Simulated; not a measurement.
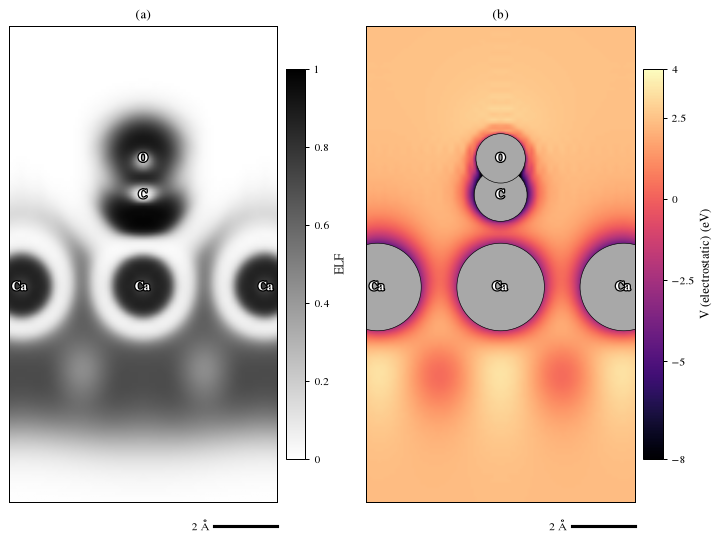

The picture shows: Ca₈CO (slab). (a) electron localisation function; (b) electrostatic potential energy of an electron on the (100) plane of the calculation cell, a cut from vacuum to vacuum. Grey discs cover the atomic cores in the potential map.

Not relaxed (largest force 1.3 eV/Å).

All numbers below come from DFT PBE, scalar-relativistic, plane waves, PAW.

In a PAW calculation such maps are meaningful between the atoms, not at the nuclei.

Question: Interpret the plot.

Answer:
- The plane passes through Ca, C and O nuclei.
- C–O (1.16 Å): the ELF peaks at about 0.85 between the atoms.
- Ca–C (2.92 Å): the ELF peaks at about 1 in the valence shell of C, 0.8 Å from its nucleus, and drops to about 0.05 between the two atoms; no shared electron pair shows on this line.
- The ELF also peaks beside O, away from the bonds: lone-pair regions.
- The features right at Ca lie inside the PAW spheres, where the map follows smoothed inner orbitals and isn't to be read closely.

Question: Metal or insulator at this level of theory?

Answer: It is gapless in this calculation (a metal or semimetal).

Cost: the PBE single point behind this (10 atoms in its input) took 14 s of wall time on 4 threads of Arm Neoverse V1, with a peak memory of 1.7 GiB. Launch command: `dft run input.yaml --threads 4 --pin off --max-ram 12288MiB --backend cpu --events-out ev --progress --plain --runs-dir out`. The host was shared, and the program was a development build.
